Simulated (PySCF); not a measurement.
# I₂: NMR shieldings, spin-spin couplings, relativistic core levels

Aim: compute the NMR shieldings, spin-spin couplings, relativistic core levels of I₂ (`II`).

Computed with PySCF 2.14.0 and routines of our own; the level stands in each step. Atoms count from 0.

**What is known from experiment.**

Time-resolved x-ray scattering from vapour at about 373 K and 50 Torr, pumped at 520 nm, gives an I–I separation of $2.3 \pm 0.4$ Å at the start of dissociation, against a known value quoted as 2.666 Å [1]. For the excited B state the same experiment gives an equilibrium separation of $3.7 \pm 0.1$ Å, in line with the range of about 3.6–3.8 Å expected for the vibrational levels involved [1]. This is not the potential minimum, which lies near 3.0 Å. The B-state beat appears at an angular frequency of $11.6 \pm 1.1$ rad/ps [1], or roughly 60 cm$^{-1}$, about half the harmonic wavenumber of that state.

Emission bands from a discharge have a mean spacing of 210 cm$^{-1}$, matching an earlier ground-state vibrational interval [2]. This is an anharmonic spacing, not the harmonic wavenumber; anharmonicity puts even the fundamental about 1 cm$^{-1}$ below the harmonic value.

Two B–X lines, measured against a frequency comb and corrected for pressure and power shifts, have $a_1$ hyperfine components at $576\,280\,542\,700.5$ kHz for P(34) 39-0 and $576\,292\,529\,065.3$ kHz for R(36) 39-0, each known to about 5 kHz [4]. Because they end on $v'=39$, they lie roughly 0.4 eV above the energy between the two potential minima.

Hyperfine fits give the iodine quadrupole coupling as a difference, $\Delta eQq$, B state minus X state:

- R(37) 16-1: $1935.034 \pm 0.002$ MHz [3]
- P(33) 16-1: $1935.059 \pm 0.003$ MHz [3]
- R(101) 17-1: $1933.277 \pm 0.002$ MHz [3]
- P(131) 18-1: $1931.596 \pm 0.003$ MHz [3]
- P(34) 39-0: $1898.753 \pm 0.003$ MHz [4]
- R(36) 39-0: $1898.719 \pm 0.004$ MHz [4]

These belong to different rovibrational levels, so their spread is not experimental scatter. The corresponding difference in the scalar spin–spin constant is $-9.1 \pm 0.2$ kHz for P(34) 39-0 [4].

Sources

[1] "Characterizing dissociative motion in time-resolved x-ray scattering from gas-phase diatomic molecules" (2019, arXiv:1902.01972)
[2] "Description and Analysis of the First Spectrum of Iodine" (1959, doi:10.6028/Jres.063A.001)
[3] "Absolute frequency measurements and hyperfine structures of the molecular iodine transitions at 578 nm" (2016, arXiv:1603.07416)
[4] "Measurement of transition frequencies and hyperfine constants of molecular iodine at 520.2 nm" (2024, arXiv:2409.16522)

This is context; the session makes no direct comparison.

## 1. The system as given

2 atoms, charge 0, multiplicity 1; geometry from: GFN2-xTB.

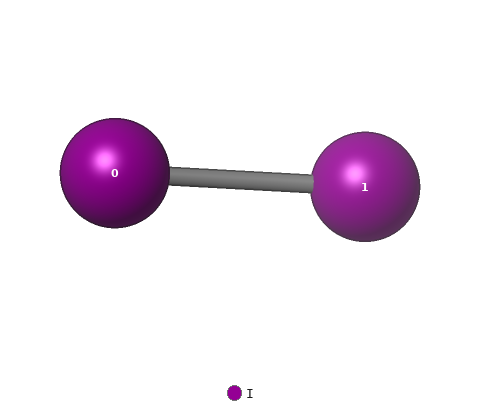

The starting geometry (iodine purple).

## 2. Optimising the geometry at PBE0-D3(BJ)/def2-SVP

The job: settings as JSON, then the geometry in Å.

```
{"job": {"xc": "PBE0", "basis": "def2-SVP", "d3": "d3bj", "grid": 1, "maxiter": 30, "shake": 0.01, "kind": "geom"}, "charge": 0, "multiplicity": 1}
I      1.353620    -0.028600     0.001520
I     -1.336130    -0.000210    -0.013650
```

Started as:

```console
> OMP_NUM_THREADS=1 python heavy_run.py task.json out
```

The driver reads the jobs from task.json and runs them one after another.

Standard output:

```text
step   0  E = -595.43913304  max force = 0.001653
step   1  E = -595.43886982  max force = 0.005666
step   2  E = -595.43902916  max force = 0.003551
step   3  E = -595.43913021  max force = 0.000325
step   4  E = -595.43913127  max force = 0.000110
optimisation converged
```

Run time: 8.2 s. Hardware: 1 thread of Arm Neoverse V2, shared host; peak memory 0.27 GiB.

Along the way: (the energy doesn't fall at every step)

| step | energy from step 0 (eV) | largest force component (eV/Å) |
| --- | --- | --- |
| 0 | 0.0000 | 0.0850 |
| 1 | 0.0072 | 0.2914 |
| 2 | 0.0028 | 0.1826 |
| 3 | 0.0001 | 0.0167 |
| 4 | 0.0000 | 0.0057 |

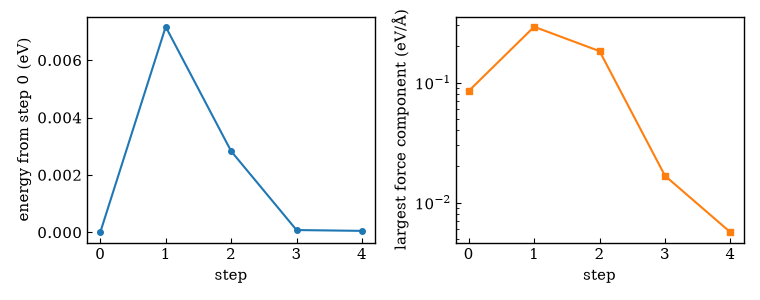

Energy and largest force along the relaxation.

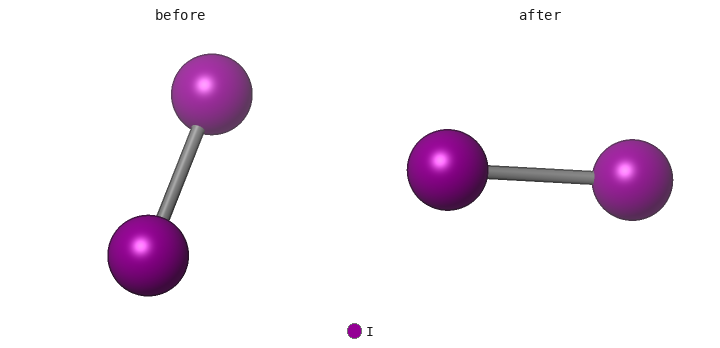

The geometry before (left) and after (right).

The bond:

| bond | before (Å) | after (Å) | change (Å) |
| --- | --- | --- | --- |
| I0–I1 | 2.690 | 2.682 | -0.008 |

The final coordinates are the input of the step that follows.

| at the end point | value |
| --- | --- |
| point group (found at 0.08 Å tolerance) | Dinfh |
| rotational constants (GHz, main isotopes) | 1.107, 1.107 |
| dipole moment (D) | 0.00 |

## 3. NMR shieldings: PBE0/pcJ-2 I:dyall-v3z (triple-zeta basis), spin–orbit

The job: settings as JSON, then the geometry in Å.

```
{"job": {"kind": "hnmr", "xc": "PBE0", "basis": {"default": "pcJ-2", "I": "dyall-v3z"}, "rel": "so"}, "charge": 0, "multiplicity": 1}
I     -0.495661    -0.713652     1.023369
I      0.502624     0.686226    -1.035484
```

Method: PBE0/pcJ-2 I:dyall-v3z GIAO NMR shielding, X2C with spin-orbit coupling, screened-nuclear two-electron part, Gaussian nuclei, gas phase.

Standard output:

```text
spin-free SCF
coarse grid: 16056 points
cycle   1  E = -14230.7288883142  dE = -4.858e-01  |g| = 3.059e-01  |ddm| = 2.365e+00
cycle   2  E = -14230.7312449590  dE = -2.357e-03  |g| = 6.591e-02  |ddm| = 1.611e-01
cycle   3  E = -14230.7314466351  dE = -2.017e-04  |g| = 5.120e-02  |ddm| = 7.462e-02
cycle   4  E = -14230.7318503080  dE = -4.037e-04  |g| = 5.683e-03  |ddm| = 3.651e-02
cycle   5  E = -14230.7318549967  dE = -4.689e-06  |g| = 1.824e-03  |ddm| = 5.395e-03
final grid: 28088 points
cycle   6  E = -14230.7321720116  dE = -1.177e-04  |g| = 4.780e-02  |ddm| = 6.213e-03
cycle   7  E = -14230.7321717930  dE =  2.186e-07  |g| = 2.212e-03  |ddm| = 3.170e-03
cycle   8  E = -14230.7321715394  dE =  2.536e-07  |g| = 2.437e-03  |ddm| = 3.611e-03
cycle   9  E = -14230.7321727017  dE = -1.162e-06  |g| = 3.576e-05  |ddm| = 1.934e-03
cycle  10  E = -14230.7321727019  dE = -2.074e-10  |g| = 6.457e-06  |ddm| = 2.617e-05
converged SCF energy = -14230.7321727019
two-component SCF
cycle   1  E = -14228.8662647815  dE = -1.423e+04  |FDS-SDF| = 1.768e+02
cycle   2  E = -14233.2083480926  dE = -4.342e+00  |FDS-SDF| = 5.651e-01
cycle   3  E = -14233.2105669650  dE = -2.219e-03  |FDS-SDF| = 2.313e-02
cycle   4  E = -14233.2108437047  dE = -2.767e-04  |FDS-SDF| = 1.204e-02
cycle   5  E = -14233.2108975765  dE = -5.387e-05  |FDS-SDF| = 4.467e-03
cycle   6  E = -14233.2109310439  dE = -3.347e-05  |FDS-SDF| = 1.574e-03
cycle   7  E = -14233.2109332832  dE = -2.239e-06  |FDS-SDF| = 3.578e-04
cycle   8  E = -14233.2109333264  dE = -4.317e-08  |FDS-SDF| = 1.109e-04
cycle   9  E = -14233.2109333294  dE = -3.014e-09  |FDS-SDF| = 7.694e-06
converged, E = -14233.2109333294

Field gradients (au) and densities at the nuclei (bohr^-3)
atom        Vxx        Vyy        Vzz        centre      nuclear mean
  0 I     -7.7507    -7.7542    15.5049     248948.041     238994.168
  1 I     -7.7507    -7.7542    15.5049     248948.041     238994.168
without picture change
  0 I                           16.8386                    540927.530
  1 I                           16.8386                    540927.530

Core orbital energies (eV)
atom   shell        mean    spread
  0 I  1s       -33019.552   0.000
  0 I  2s        -5126.908   0.000
  0 I  3s        -1045.922   0.000
  0 I  4s         -188.377   0.000
  0 I  5s          -19.859   0.000
  0 I  2p1/2     -4806.793   0.000
  0 I  2p3/2     -4508.545   0.045
  0 I  3p1/2      -913.422   0.000
  0 I  3p3/2      -856.708   0.127
  0 I  4p1/2      -141.565   0.000
  0 I  4p3/2      -130.464   0.284
  0 I  3d3/2      -623.976   0.129
  0 I  3d5/2      -612.211   0.167
  0 I  4d3/2       -54.762   0.345
  0 I  4d5/2       -52.994   0.461
  1 I  1s       -33019.552   0.000
  1 I  2s        -5126.908   0.000
  1 I  3s        -1045.922   0.000
  1 I  4s         -188.377   0.000
  1 I  5s          -19.859   0.000
  1 I  2p1/2     -4806.793   0.000
  1 I  2p3/2     -4508.545   0.045
  1 I  3p1/2      -913.422   0.000
  1 I  3p3/2      -856.708   0.127
  1 I  4p1/2      -141.565   0.000
  1 I  4p3/2      -130.464   0.284
  1 I  3d3/2      -623.976   0.129
  1 I  3d5/2      -612.211   0.167
  1 I  4d3/2       -54.762   0.345
  1 I  4d5/2       -52.994   0.461

vertical triplet (scalar unrestricted SCF): 1.711 eV

Shielding tensors (ppm)
atom      isotropic    diamagn.    paramagn.     s11        s22        s33       span
  0 I      4958.84     5075.45     -116.61    4326.38    4326.54    6223.61    1897.24
  1 I      4958.84     5075.45     -116.61    4326.38    4326.54    6223.61    1897.23
```

Run time: 4.5 min. Hardware: 1 thread of Arm Neoverse V2, shared host; peak memory 1.5 GiB.

In short:

| quantity | value |
| --- | --- |
| energy from spin-orbit coupling | -2.4788 Eh |

## 4. Spin-spin couplings: PBE0/pcJ-2 I:dyall-v3z (triple-zeta basis), spin–orbit

The job: settings as JSON, then the geometry in Å.

```
{"job": {"kind": "hj", "xc": "PBE0", "basis": {"default": "pcJ-2", "I": "dyall-v3z"}, "rel": "so", "atoms": [0]}, "charge": 0, "multiplicity": 1}
I     -0.495661    -0.713652     1.023369
I      0.502624     0.686226    -1.035484
```

Level: PBE0/pcJ-2 I:dyall-v3z indirect spin-spin coupling, X2C with spin-orbit coupling, screened-nuclear two-electron part, Gaussian nuclei, gas phase.

Standard output:

```text
spin-free SCF
coarse grid: 16056 points
cycle   1  E = -14230.7288883142  dE = -4.858e-01  |g| = 3.059e-01  |ddm| = 2.365e+00
cycle   2  E = -14230.7312449590  dE = -2.357e-03  |g| = 6.591e-02  |ddm| = 1.611e-01
cycle   3  E = -14230.7314466351  dE = -2.017e-04  |g| = 5.120e-02  |ddm| = 7.462e-02
cycle   4  E = -14230.7318503080  dE = -4.037e-04  |g| = 5.683e-03  |ddm| = 3.651e-02
cycle   5  E = -14230.7318549967  dE = -4.689e-06  |g| = 1.824e-03  |ddm| = 5.395e-03
final grid: 28088 points
cycle   6  E = -14230.7321720116  dE = -1.177e-04  |g| = 4.780e-02  |ddm| = 6.213e-03
cycle   7  E = -14230.7321717930  dE =  2.186e-07  |g| = 2.212e-03  |ddm| = 3.170e-03
cycle   8  E = -14230.7321715394  dE =  2.536e-07  |g| = 2.437e-03  |ddm| = 3.611e-03
cycle   9  E = -14230.7321727017  dE = -1.162e-06  |g| = 3.576e-05  |ddm| = 1.934e-03
cycle  10  E = -14230.7321727019  dE = -2.074e-10  |g| = 6.457e-06  |ddm| = 2.617e-05
converged SCF energy = -14230.7321727019
two-component SCF
cycle   1  E = -14228.8662647815  dE = -1.423e+04  |FDS-SDF| = 1.768e+02
cycle   2  E = -14233.2083480926  dE = -4.342e+00  |FDS-SDF| = 5.651e-01
cycle   3  E = -14233.2105669650  dE = -2.219e-03  |FDS-SDF| = 2.313e-02
cycle   4  E = -14233.2108437047  dE = -2.767e-04  |FDS-SDF| = 1.204e-02
cycle   5  E = -14233.2108975765  dE = -5.387e-05  |FDS-SDF| = 4.467e-03
cycle   6  E = -14233.2109310439  dE = -3.347e-05  |FDS-SDF| = 1.574e-03
cycle   7  E = -14233.2109332832  dE = -2.239e-06  |FDS-SDF| = 3.578e-04
cycle   8  E = -14233.2109333264  dE = -4.317e-08  |FDS-SDF| = 1.109e-04
cycle   9  E = -14233.2109333294  dE = -3.014e-09  |FDS-SDF| = 7.694e-06
converged, E = -14233.2109333294

Indirect spin-spin couplings
  i        j     bonds      J/Hz   K/1e19 T2/J   anisotropy/Hz
  0 127I    1 127I    1     4545.77     9323.98     -4646.4
```

Run time: 3.7 min. Hardware: 1 thread of Arm Neoverse V2, shared host; peak memory 1.1 GiB.

From this job:

| quantity | value |
| --- | --- |
| energy from spin-orbit coupling | -2.4788 Eh |

## 5. Relativistic core levels: PBE0/pcJ-2 I:dyall-v3z (triple-zeta basis), spin–orbit

The job: settings as JSON, then the geometry in Å.

```
{"job": {"kind": "hxps", "xc": "PBE0", "basis": {"default": "pcJ-2", "I": "dyall-v3z"}, "rel": "so", "holes": [[0, "3d"], [0, "4d"]]}, "charge": 0, "multiplicity": 1}
I     -0.495661    -0.713652     1.023369
I      0.502624     0.686226    -1.035484
```

With the program's defaults for keys left out, this is: PBE0/pcJ-2 I:dyall-v3z.

The job wrote nothing before its time ran out.

It took 14 min on 1 thread of Arm Neoverse V2, shared host.

Diagnosis: The job ran out of its time limit before it wrote results. Cure: ask for fewer states or a smaller basis, or allow more time.

## 6. What came out

```
                                                                                        quantity                                     value
                                                                                     point group                                     Dinfh
                                                            rotational constants (main isotopes)                            1.11, 1.11 GHz
energy from spin-orbit coupling (step 3, PBE0/pcJ-2 I:dyall-v3z (triple-zeta basis), spin–orbit)                                -2.4788 Eh
                     shieldings (step 3, PBE0/pcJ-2 I:dyall-v3z (triple-zeta basis), spin–orbit)                  I0 4958.8, I1 4958.8 ppm
energy from spin-orbit coupling (step 4, PBE0/pcJ-2 I:dyall-v3z (triple-zeta basis), spin–orbit)                                -2.4788 Eh
       largest reduced coupling (step 4, PBE0/pcJ-2 I:dyall-v3z (triple-zeta basis), spin–orbit)  I0–I1: J = 4545.8 Hz, K = 9324·10¹⁹ T²/J
                                                                                            runs        1 failed, 0 ended on unsound input
```

**Reading.** With PBE0/def2-SVP, its start was all but relaxed already: 4 steps gained 0.0 meV.
